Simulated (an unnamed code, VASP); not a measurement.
# Cross-check of CdF2 between VASP and the unnamed code

Aim: how closely do two programs agree when they are given the same cell, functional and k mesh?

Method: plane waves, with VASP 6.6.1 beside it; relaxation of cell and atoms at r2SCAN, in the unnamed code.

### 1. Starting point

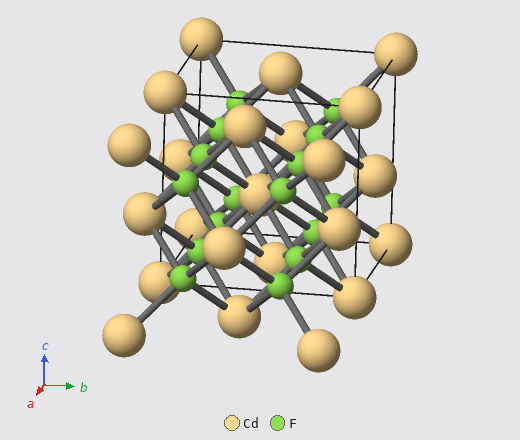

The starting structure, seen slightly off an axis (cadmium orange, fluorine green). 2×1×1 cells are drawn. This picture shows the conventional cell, with its axes. Some periodic images of atoms are drawn too.

### 2. The unnamed code: relaxation of cell and atoms, r2SCAN

The unnamed code runs on its default PAW (the set named soft_2) files.

The relaxed volume is the usual yardstick between codes: its relative difference is about their pressure difference at one cell divided by the bulk modulus.

input.yaml reads:

```yaml
crystal:
  lattice:
    - [0.0, 2.7013368413, 2.7013368413]
    - [2.7013368413, 0.0, 2.7013368413]
    - [2.7013368413, 2.7013368413, 0.0]
  atoms:
    - { symbol: Cd, position: [0.0, 0.0, 0.0] }
    - { symbol: F, position: [0.75, 0.75, 0.75] }
    - { symbol: F, position: [0.25, 0.25, 0.25] }
hamiltonian:
  xc: r2scan
  pseudopotentials: { kind: paw }
kpoints:
  mp_grid: { grid: [8, 8, 8] }
scf:
  occupations: { method: gaussian, width: 0.03 }
relax:
  f_tol: 0.01
  max_steps: 60
  cell: { stress_tol: 0.05 }
output:
  forces: true
  stress: true
```

Launch:

```bash
$ dft run input.yaml --threads 4 --pin off --max-ram 9216MiB --backend cpu --events-out ev --progress --plain --runs-dir out
```

Numbers of over 12 decimals in the logs are rounded to 6 here.

Log:

```text
Engine: dft, aarch64-unknown-linux-gnu
Pseudopotentials: kind: paw
Pseudopotential: Cd, paw, valence charge 20, recommended cutoff 500 eV (meta_gga), Cd.paw
Pseudopotential: F, paw, valence charge 7, recommended cutoff 500 eV (meta_gga), F.paw
Functional definition: r2SCAN
  parameter k0 = 0.174
  parameter k1 = 0.065
  parameter a1 = 4.9479
  exchange = r2scan_x(k0 = k0, k1 = k1, a1 = a1)
  correlation = r2scan_c
Crystal: 3 atoms, lattice volume = 39.425 Å³
Basis set: ecut = 500 eV, 965 PW (Γ), exchange–correlation on 120×120×120 points (64 copies of the dense FFT grid, shifted against one another)
Bands: 21, of which v1, the nominal top of the filled ones, is band 17 counted from 1 (16 counted from 0)
Symmetry: 48 space group operations
Space group: Fm-3m (ITA 225), of the structure as read, at distance tolerance 3.4e-5 Å
k-points: 29 of 512
Non-local potential: Cd, projectors of the file, l = 0: 3, l = 1: 2, l = 2: 2, l = 3: 1
Non-local potential: F, projectors of the file, l = 0: 2, l = 1: 2, l = 2: 1
PAW form: soft (Blöchl's): semilocal exchange-correlation on the pseudo side does not see the compensation charge
PAW frozen core: Cd, regenerated for the run's functional (the file was generated under x = pbe(κ = 0.804, μ = 0.219515), c = pbe(β = 0.066725))
PAW frozen core: F, regenerated for the run's functional (the file was generated under x = pbe(κ = 0.804, μ = 0.219515), c = pbe(β = 0.066725))
PAW one-centre angular grid: Cd, 590 points (default); XC on 160 Gauss nodes
PAW one-centre angular grid: F, 302 points (default); XC on 160 Gauss nodes
Initial density: superposition of atomic densities (neutral atoms: chi_scale 0, normalization atom), corrected by the library's trained network
Initial wavefunctions: pseudopotential atomic-orbital guess
Functional: x = r2scan, c = r2scan; τ floored in thin density (d = 2e-4 eV/Å³)
SCF iter   1: F=—  HF=-9889.348620 eV  |F-HF|=—  |Δ(HF+E_count)|=         —  Δρ=1.09e-2  dr2=3.67e-2  dr2_τ=7.56e-2  ethr=1.77e-3  ⟨swp⟩=5.7  Hψ=2561  notcnv=0
preconditioner: auto → none  [insulator: Δε(μ)=3.912 eV  Ē_g=17.652 eV  σ=0.030 eV  W_gap=1.00  n_scr=14 (ndim 8)  ℏωp=30.2 eV  f_vac=0.143  D(μ)=0.00/eV (n_scr^D=0)  ε∞_Penn≈3.9]
SCF iter   2: F=—  HF=-9889.377656 eV  |F-HF|=—  |Δ(HF+E_count)|=   2.90e-2  Δρ=6.35e-3  dr2=4.92e-3  dr2_τ=1.71e-3  ethr=1.08e-4  ⟨swp⟩=2.6  Hψ=1355  notcnv=0
SCF iter   3: F=—  HF=-9889.377209 eV  |F-HF|=—  |Δ(HF+E_count)|=   4.48e-4  Δρ=2.39e-3  dr2=9.53e-4  dr2_τ=2.51e-4  ethr=1.45e-5  ⟨swp⟩=2.0  Hψ=1072  notcnv=0
SCF iter   4: F=—  HF=-9889.377269 eV  |F-HF|=—  |Δ(HF+E_count)|=   6.02e-5  Δρ=8.43e-4  dr2=1.40e-4  dr2_τ=1.78e-5  ethr=2.80e-6  ⟨swp⟩=2.1  Hψ=884  notcnv=0
SCF iter   5: F=—  HF=-9889.377259 eV  |F-HF|=—  |Δ(HF+E_count)|=   1.02e-5  Δρ=1.38e-4  dr2=3.85e-6  dr2_τ=8.26e-7  ethr=4.11e-7  ⟨swp⟩=2.8  Hψ=1122  notcnv=0
SCF iter   6: F=—  HF=-9889.377249 eV  |F-HF|=—  |Δ(HF+E_count)|=   1.02e-5  Δρ=3.50e-5  dr2=3.71e-7  dr2_τ=2.88e-8  ethr=1.13e-8  ⟨swp⟩=2.7  Hψ=1058  notcnv=0
SCF iter   7: F=-9889.377248 eV  HF=-9889.377248 eV  |F-HF|=2.75e-9  |Δ(HF+E_count)|=   3.27e-8  Δρ=4.69e-6  dr2=6.21e-9  dr2_τ=5.53e-10  ethr=2.94e-10  ⟨swp⟩=4.0  Hψ=1956  notcnv=0
SCF 1 converged in 7 iterations: F = -9889.377248 eV  dr2 = 6.21e-9
  greatest PAW one-centre occupation: 1.003 electrons in one spin orbital (limit 2), on the Cd atom at site 0 (counted from 0), in its partial waves of l = 1
relax step   1: F+E_penalty+E_count = -9889.37724848 eV  Δ(F+E_penalty+E_count) = +0.000e0 eV  max|allowed force component| = 2.313e-18 eV/Å  Δτ_max = 0.0000 Å  P = -0.874 GPa  Ω = 39.425 Å³  (7 SCF iters, dr2 threshold 1.00e-7 eV, accepted)
[...]
relax step   2: F+E_penalty+E_count = -9889.37842758 eV  Δ(F+E_penalty+E_count) = -1.179e-3 eV  max|allowed force component| = 3.354e-17 eV/Å  Δτ_max = 0.0000 Å  P = -0.025 GPa  Ω = 39.122 Å³  energy of the carried Pulay correction = +3.245e-4 eV  (5 SCF iters, dr2 threshold 3.00e-7 eV, accepted)
[...]
relax step   3: F+E_penalty+E_count = -9889.37806718 eV  Δ(F+E_penalty+E_count) = +3.604e-4 eV  max|allowed force component| = 3.431e-17 eV/Å  Δτ_max = 0.0000 Å  P = -0.021 GPa  Ω = 39.122 Å³  stress off target by 2.06e-2 GPa  SCF on the basis re-selected at this cell (its energy is not comparable with the rows above)  (5 SCF iters)
basis re-selected at this cell: Δ(F+E_penalty+E_count) = +3.604e-4 eV, ΔP = +0.004 GPa vs the last step (what re-selecting the basis moved, of the pressure what is left beyond the Pulay correction that the steps carried, after the strain that the cell walked since its last selection, with what the two solves' SCF thresholds leave and, on support functions, any second-order correction that the steps lacked; it is no m [...]
SCF converged after 5 iterations
Free energy (F): -9889.378067 eV
Harris-Foulkes:  -9889.378067 eV  (|F-HF|=1.27e-11)
Internal energy: -9889.378067 eV  (E = F + TS)
E sigma→0 (E₀):  -9889.378067 eV
Fermi energy:    7.766829 eV
--- Per-component energies (eV) ---
  E_band       = -519.821686
  E_kinetic    = 922.459496
  E_local      = -4242.461522  (includes V_loc(G=0)·N_el)
  E_nonlocal   = 184.171623
  E_hartree    = 1882.303180
  E_xc         = -326.081714
  E_vxc        = -476.243302  (∫ρ·V_xc dr)
  E_paw        = -4515.869369  (= ΣΔE_a)
  E_vpaw       = -705.965642  (= ΣTr[D̂ρ^β])
  E_aug_tail   = 0.002266  (compensation charges beyond the density's cutoff)
  E_vtau       = 33.609062  (kinetic-family band-sum trace: ∫τ·v_τ [+ j·A + Jᵃ·Aᵃ] dr)
  E_ewald      = -3793.274473
  E_core_change = -0.627554  (= ΣΔE_core)
  E_smearing   = -0.000000  (= −TS)
  E_closure    = 0.000000  (closes the sum)
  Σ components = -9889.378067   (vs F -9889.378067, Δ=0.00e0)
--- Forces (eV/Å), atoms counted from 1 ---
  atom   1  Cd     0.00000000    -0.00000000    -0.00000000
  atom   2  F     -0.00000000     0.00000000     0.00000000
  atom   3  F     -0.00000000    -0.00000000    -0.00000000
  max |Σ_I F_I| component: 4.63e-18 eV/Å
--- Stress (GPa, compression-positive) ---
       -0.020635      -0.000000      -0.000000
        0.000000      -0.020635       0.000000
       -0.000000      -0.000000      -0.020635
  P = ⅓ Tr σ = -0.0206 GPa (-0.206 kbar)
--- Relaxed structure (2 steps of the walk, 2 accepted, 1 SCFs on fresh bases) ---
  F+E_penalty+E_count = -9889.37806718 eV   max|allowed force component| = 3.431e-17 eV/Å   (the final SCF, on the basis selected at the relaxed cell)
  cell:  # Å, volume = 39.1221 Å³
    - [0, 2.694413, 2.694413]
    - [2.694413, 0, 2.694413]
    - [2.694413, 2.694413, 0]
  atoms:
    - { symbol: Cd, position: [0, 0, 0] }
    - { symbol: F, position: [0.750000, 0.750000, 0.750000] }
    - { symbol: F, position: [0.25, 0.25, 0.25] }
```

Run time: 2.2 s. Hardware: 4 threads of Arm Neoverse V2, shared host; peak memory 0.45 GiB; 7.6 s of CPU time.

### 3. VASP: relaxation of cell and atoms, r2SCAN

The same cell, functional, mesh and smearing now go to VASP, with its own data sets and cutoff.

Lines of VASP's logs that name or quote its potential files are left out.

INCAR reads:

```
SYSTEM = CdF2
PREC = Accurate
ENCUT = 560
EDIFF = 1E-07
NELM = 100
ISMEAR = 0
SIGMA = 0.03
LREAL = .FALSE.
ALGO = Normal
METAGGA = R2SCAN
LASPH = .TRUE.
NBANDS = 19
LORBIT = 11
LWAVE = .FALSE.
LCHARG = .FALSE.
KPAR = 4
IBRION = 2
NSW = 50
ISIF = 3
EDIFFG = -0.002
```

POSCAR reads:

```
CdF2
1.0
    0.0000000000      2.7013368413      2.7013368413
    2.7013368413      0.0000000000      2.7013368413
    2.7013368413      2.7013368413      0.0000000000
Cd F
1 2
Direct
    0.0000000000      0.0000000000      0.0000000000
    0.7500000000      0.7500000000      0.7500000000
    0.2500000000      0.2500000000      0.2500000000
```

KPOINTS reads:

```
Automatic mesh
0
Gamma
8 8 8
0 0 0
```

The projector-augmented-wave data sets are Cd and F (PBE family, release 64).

Launch:

```bash
$ mpirun -np 4 vasp_std
```

Log:

```text
[banner, memory and clock lines left out]
running    4 mpi-ranks, on    1 nodes
 distrk:  each k-point on    1 cores,    4 groups
 distr:  one band on    1 cores,    1 groups

 POSCAR found type information on POSCAR CdF
 POSCAR found :  2 types and       3 ions
|                                                                             |
|               ----> ADVICE to this user running VASP <----                  |
|                                                                             |
|     You enforced a specific xc type in the INCAR file but a different       |
|     [... a line on the potential file left out ...]
|     I HOPE YOU KNOW WHAT YOU ARE DOING!                                     |
|                                                                             |

 LDA part: xc-table for (None), standard interpolation
 POSCAR, INCAR and KPOINTS ok, starting setup
 FFT: planning ... GRIDC
 FFT: planning ... GRID_SOFT
 FFT: planning ... GRID
 WAVECAR not read
 entering main loop
       N       E                     dE             d eps       ncg     rms          rms(c)
DAV:   1     0.183258083382E+03    0.18326E+03   -0.16504E+04  1126   0.150E+03
DAV:   2    -0.335911962283E+02   -0.21685E+03   -0.20931E+03  1173   0.374E+02
DAV:   3    -0.431212541475E+02   -0.95301E+01   -0.95048E+01  1236   0.870E+01
DAV:   4    -0.431639189356E+02   -0.42665E-01   -0.42662E-01  1195   0.586E+00
DAV:   5    -0.431640677338E+02   -0.14880E-03   -0.14880E-03  1213   0.324E-01    0.855E+00
DAV:   6    -0.336761757322E+02    0.94879E+01   -0.42557E+00  1147   0.448E+01    0.931E+00
DAV:   7    -0.336978245137E+02   -0.21649E-01   -0.14576E+00  1132   0.109E+01    0.500E+00
DAV:   8    -0.337285952013E+02   -0.30771E-01   -0.18150E-01  1205   0.601E+00    0.172E+00
DAV:   9    -0.337213958041E+02    0.71994E-02   -0.68824E-02  1108   0.271E+00    0.256E-01
DAV:  10    -0.337225728502E+02   -0.11770E-02   -0.77547E-03  1159   0.849E-01    0.289E-01
DAV:  11    -0.337225294441E+02    0.43406E-04   -0.25721E-03  1120   0.485E-01    0.136E-01
DAV:  12    -0.337224707088E+02    0.58735E-04   -0.14327E-04  1180   0.211E-01    0.359E-02
DAV:  13    -0.337224587718E+02    0.11937E-04   -0.24493E-05  1171   0.551E-02    0.187E-02
DAV:  14    -0.337224547748E+02    0.39969E-05   -0.44762E-05  1129   0.635E-02    0.161E-02
DAV:  15    -0.337224534791E+02    0.12958E-05   -0.15869E-06  1129   0.118E-02    0.713E-03
DAV:  16    -0.337224531635E+02    0.31553E-06   -0.93461E-07  1144   0.915E-03    0.648E-04
DAV:  17    -0.337224532120E+02   -0.48427E-07   -0.33041E-08   563   0.172E-03
   1 F= -.33722453E+02 E0= -.33722453E+02  d E =-.337225E+02
 curvature:   0.00 expect dE= 0.000E+00 dE for cont linesearch  0.000E+00
 trial: gam= 0.00000 g(F)=  0.886E-47 g(S)=  0.164E-05 ort = 0.000E+00 (trialstep = 0.100E+01)
 search vector abs. value=  0.164E-05
 reached required accuracy - stopping structural energy minimisation
```

Parts of OUTCAR (step 3):

```text
ion  position               nearest neighbor table
   1  0.000  0.000  0.000-   2 2.34   2 2.34   2 2.34   2 2.34   3 2.34   3 2.34   3 2.34   3 2.34

  LATTYP: Found a face centered cubic cell.
 ALAT       =     5.4026736826

 Subroutine GETGRP returns: Found 48 space group operations
 (whereof 48 operations were pure point group operations)

The static configuration has the point symmetry O_h .

 Found     29 irreducible k-points:

   k-points           NKPTS =     29   k-points in BZ     NKDIM =     29   number of bands    NBANDS=     19

   dimension x,y,z NGX =    30 NGY =   30 NGZ =   30
   dimension x,y,z NGXF=    60 NGYF=   60 NGZF=   60

   ENCUT  =  560.0 eV  41.16 Ry    6.42 a.u.   7.37  7.37  7.37*2*pi/ulx,y,z

   NELECT =      26.0000    total number of electrons

 k-points in reciprocal lattice and weights: Automatic mesh
   0.00000000  0.00000000  0.00000000       0.002
   0.12500000  0.00000000  0.00000000       0.016
   0.25000000  0.00000000  0.00000000       0.016
   0.37500000  0.00000000  0.00000000       0.016
   0.50000000  0.00000000  0.00000000       0.008
   0.12500000  0.12500000  0.00000000       0.012
   0.25000000  0.12500000  0.00000000       0.047
   0.37500000  0.12500000  0.00000000       0.047
   0.50000000  0.12500000  0.00000000       0.047
[...]
-0.37500000  0.50000000  0.12500000       0.023
  -0.25000000  0.50000000  0.25000000       0.012

 average (electrostatic) potential at core
       1 -44.6982       2 -82.3648       3 -82.3648

 E-fermi :  -1.7937

 k-point     1 :       0.0000    0.0000    0.0000
  band No.  band energies     occupation
    ...
      9      -2.8984      2.00000
     10      -2.8984      2.00000
     11      -2.4439      2.00000
     12      -2.4439      2.00000
     13      -2.4439      2.00000
     14       1.7912      0.00000
     15      11.6393      0.00000
     16      11.6393      0.00000
     17      11.6393      0.00000
     18      15.9149      0.00000
    ...

 k-point     2 :       0.1250    0.0000    0.0000
  band No.  band energies     occupation
    ...
      9      -3.0036      2.00000
     10      -3.0036      2.00000
     11      -2.5375      2.00000
     12      -2.4299      2.00000
     13      -2.4299      2.00000
     14       2.3493      0.00000
     15      10.8146      0.00000
     16      11.8800      0.00000
     17      11.8800      0.00000
     18      17.0565      0.00000
    ...

 k-point     3 :       0.2500    0.0000    0.0000
  band No.  band energies     occupation
    ...
      9      -3.2822      2.00000
     10      -3.2822      2.00000
     11      -3.0352      2.00000
     12      -2.3918      2.00000
     13      -2.3918      2.00000
     14       3.6484      0.00000
     15       9.5393      0.00000
     16      12.5101      0.00000
     17      12.5101      0.00000
     18      17.7351      0.00000
    ...

  Total        0.0058306      0.0058306      0.0058306     -0.0000000      0.0000000      0.0000000
  in kB        0.2369510      0.2369510      0.2369510     -0.0000000      0.0000000      0.0000000
  external PRESSURE =       0.2369510 kB  Pullay stress =       0.0000000 kB

  energy-cutoff  :      560.00
  volume of cell :       39.42
      direct lattice vectors                 reciprocal lattice vectors
     0.000000000  2.701336841  2.701336841    -0.185093540  0.185093540  0.185093540
     2.701336841  0.000000000  2.701336841     0.185093540 -0.185093540  0.185093540
     2.701336841  2.701336841  0.000000000     0.185093540  0.185093540 -0.185093540

 POSITION                                       TOTAL-FORCE (eV/Angst)
 -----------------------------------------------------------------------------------
      0.00000      0.00000      0.00000        -0.000000      0.000000     -0.000000
      4.05201      4.05201      4.05201         0.000000     -0.000000     -0.000000
      1.35067      1.35067      1.35067        -0.000000      0.000000      0.000000
 -----------------------------------------------------------------------------------
    total drift:                                0.000000     -0.000000      0.000000

  FREE ENERGIE OF THE ION-ELECTRON SYSTEM (eV)
  ---------------------------------------------------
  free  energy   TOTEN  =       -33.7224532120 eV

  energy  without entropy=      -33.7224532120  energy(sigma->0) =      -33.72245321

 reached required accuracy - stopping structural energy minimisation

 total charge
# of ion       s       p       d       tot
------------------------------------------
    1        0.206   0.179   9.704  10.090
    2        1.739   4.372   0.000   6.112
    3        1.739   4.372   0.000   6.112
--------------------------------------------------
tot          3.685   8.924   9.704  22.313

[... 3 further parts left out ...]
```

CONTCAR:

```
CdF2
   1.00000000000000
     0.0000000000000000    2.7013368412999998    2.7013368412999998
     2.7013368412999998    0.0000000000000000    2.7013368412999998
     2.7013368412999998    2.7013368412999998    0.0000000000000000
  Cd              F
     1     2
Direct
     0.0000000000000000    0.0000000000000000    0.0000000000000000
     0.7500000000000000    0.7500000000000000    0.7500000000000000
     0.2500000000000000    0.2500000000000000    0.2500000000000000
```

### 4. Side by side

Known differences besides the PAW data sets themselves: VASP keeps PBE cores, the unnamed code makes them for the functional; both relaxations stop at a tolerance, which leaves soft axes loose, and VASP keeps its plane-wave basis; the data sets hold 34 valence electrons in the unnamed code (default PAW (the set named soft_2) files) and 26 in VASP; the cutoff is 500 eV in the unnamed code and 560 eV in VASP; the unnamed code adds a Pulay correction to the stress that steers its cell, VASP none. Total energies have different zeros and are not compared.

Compared:

```tsv
quantity	unnamed code	VASP	difference
volume (Å³)	39.12	39.42	-0.77 %
edge a after relaxation, in the typed setting (Å)	3.811	3.820	-0.26 %
```

The walks stopped with -0.02 GPa left in the unnamed code and 0.02 GPa in VASP; each walk ends within a tolerance, so the volume difference is uncertain by about these residues over the bulk modulus, most in soft cells.

### 5. Outcome

| Item | Value |
| --- | --- |
| difference in volume (relaxation of cell and atoms, r2SCAN) | -0.77 % |

The difference in volume is -0.77 % (relaxation of cell and atoms, r2SCAN), within the 1.2 % picked in this series as the mark of a large difference, as far as the stopping tolerances let one tell. How closely two codes agree says nothing of how well the functional describes the real material.

[Lines on the potential files, build, host, timing and source positions are cut from VASP's logs without a mark.]

[Logs are printed without paths, hosts, clocks, repeated set-up lines and the standing remarks that a program may print on its own settings, such as how far it seeks lower states.]

[Hosts, paths, dates, database ids (printed as entryN), source tags and the programs' standing remarks are cut or masked in the printed files.]
